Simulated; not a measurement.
Mo6F (slab)

```yaml
crystal:
  lattice:
    - [4.46958, 0.00000, 0.00000]
    - [-2.23479, 3.87077, 0.00000]
    - [0.00000, 0.00000, 19.75957]
  atoms:
    - { symbol: Mo, position: [0.66667, 0.33333, 0.20243] }
    - { symbol: Mo, position: [0.33333, 0.66667, 0.24861] }
    - { symbol: Mo, position: [0.00000, 0.00000, 0.29478] }
    - { symbol: Mo, position: [0.66667, 0.33333, 0.33688] }
    - { symbol: Mo, position: [0.33333, 0.66667, 0.37797] }
    - { symbol: Mo, position: [0.00000, 0.00000, 0.41800] }
    - { symbol: F, position: [0.44444, 0.22222, 0.48089] }
```

Not relaxed (largest force 1.7 eV/Å); computed without spin polarisation; PAW files of the earlier set (soft_1).

Method: DFT PBE, scalar-relativistic, plane waves, PAW.

Core electrons are frozen (PAW), and the valence fields are smoothed inside the atomic spheres.

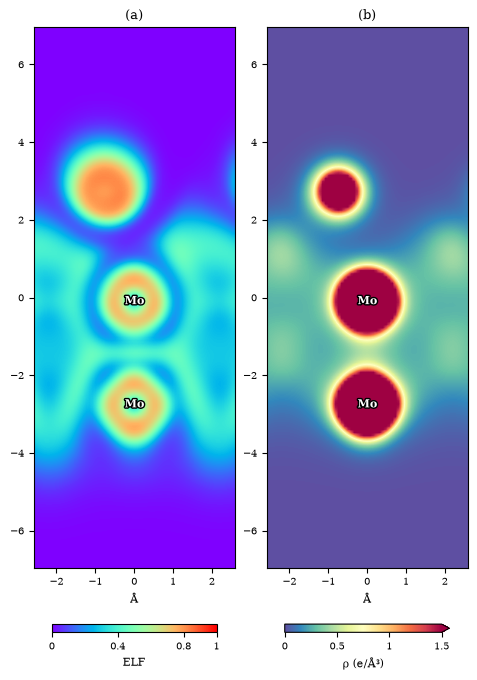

Figure 1. (a) electron localisation function; (b) valence electron density on the (010) plane of the calculation cell, a cut from vacuum to vacuum.

### Read the bonding off the picture.

- The section cuts through Mo sites.
- Atoms just off the plane (F, 0.4 Å away) can leave unmarked features too.
- Mo–Mo (2.66 Å): the density is about 0.48 e/Å³ at the midpoint; the ELF is about 0.45 at the midpoint.
- The density dies away to nearly zero in the vacuum.
- The features right at Mo lie inside the PAW spheres, where the map follows smoothed inner orbitals and isn't to be read closely.

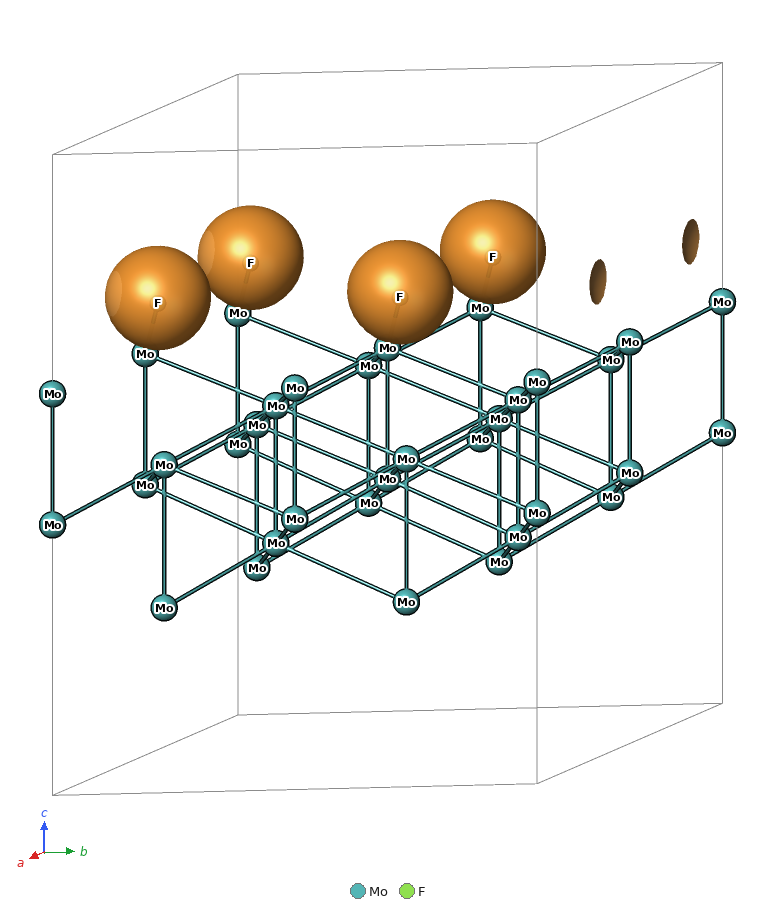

Figure 2. Isosurface of the ELF at 0.55 (orange), seen slightly off an axis. Only the valence region is drawn (cores and ρ < 0.01 e/Å³ removed). Sticks mark near contacts.

### Where are the electrons localised?

At this value the surface marks out one region wrapped around F (its valence shell), counted in one cell of 7 atoms. Counts are for one cell; the picture repeats the cell along the surface. Profiles from the grid: Mo–F (2.12 Å): the ELF peaks at about 0.80 in the valence shell of F, 0.6 Å from its nucleus, and drops to about 0.15 between the two atoms (no shared electron pair shows on this line). Mo–Mo (2.43 Å): the ELF is about 0.45 at the midpoint.

### Does the calculation make it a metal, or give it a gap?

It is metallic or semimetallic at this level of theory: no gap opens.

Run time: the PBE relaxation behind this (7 atoms in its input) took 85 s (wall time) on one thread of Arm Neoverse V1, with a peak memory of 0.55 GiB. Command: `dft run input.yaml --threads 1 --pin off --max-ram 3072MiB --backend cpu --events-out ev --progress --plain --runs-dir out`. The host was shared, and the program was a development build.
